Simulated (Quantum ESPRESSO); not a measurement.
# Ni: fixed-moment calculation

Nickel (Ni) (space group Fm3̄m, No. 225), a = 3.524 Å. The total spin moment was held at a series of values, computed with PBEsol in Quantum ESPRESSO (a plane-wave cutoff of 544 eV and 14 × 14 × 14 k-points). The second plot shows the slope dE/dM, which is the magnetic field needed to hold each moment (1 meV/μB is 17.3 T). Energies count from the state without a moment.

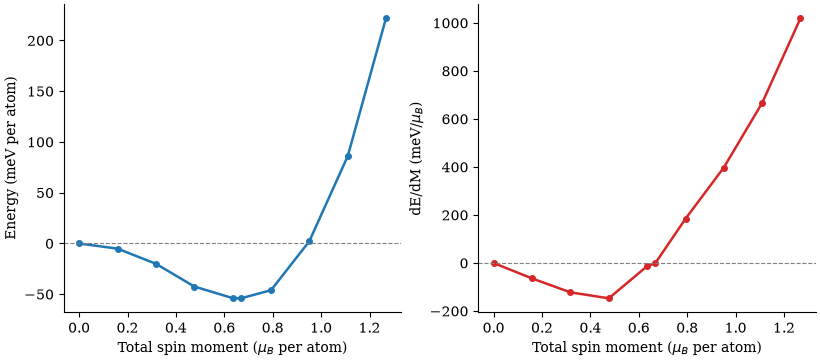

The energy falls as soon as a moment forms, so the state without spin is unstable, as by Stoner's criterion. A run with a free moment settles at 0.67 μB per atom, where the slope vanishes. The lowest point of the curve is 54.0 meV below the state without spin. Holding 1.27 μB would take about 18000 T, far more than any laboratory magnet gives. The real crystal is a ferromagnet.

Wall times in the study that this comes from, which may hold more runs than are used here (Quantum ESPRESSO's pw.x, SCF, PBEsol, spin-polarised, Ni, 1 atom, k-mesh 14×14×14, cutoff 544.2 eV): 10 runs, 5.7 to 6.4 s each, on 2 MPI ranks of Arm Neoverse V2, shared host.

[This study's Quantum ESPRESSO runs used version 7.5.]
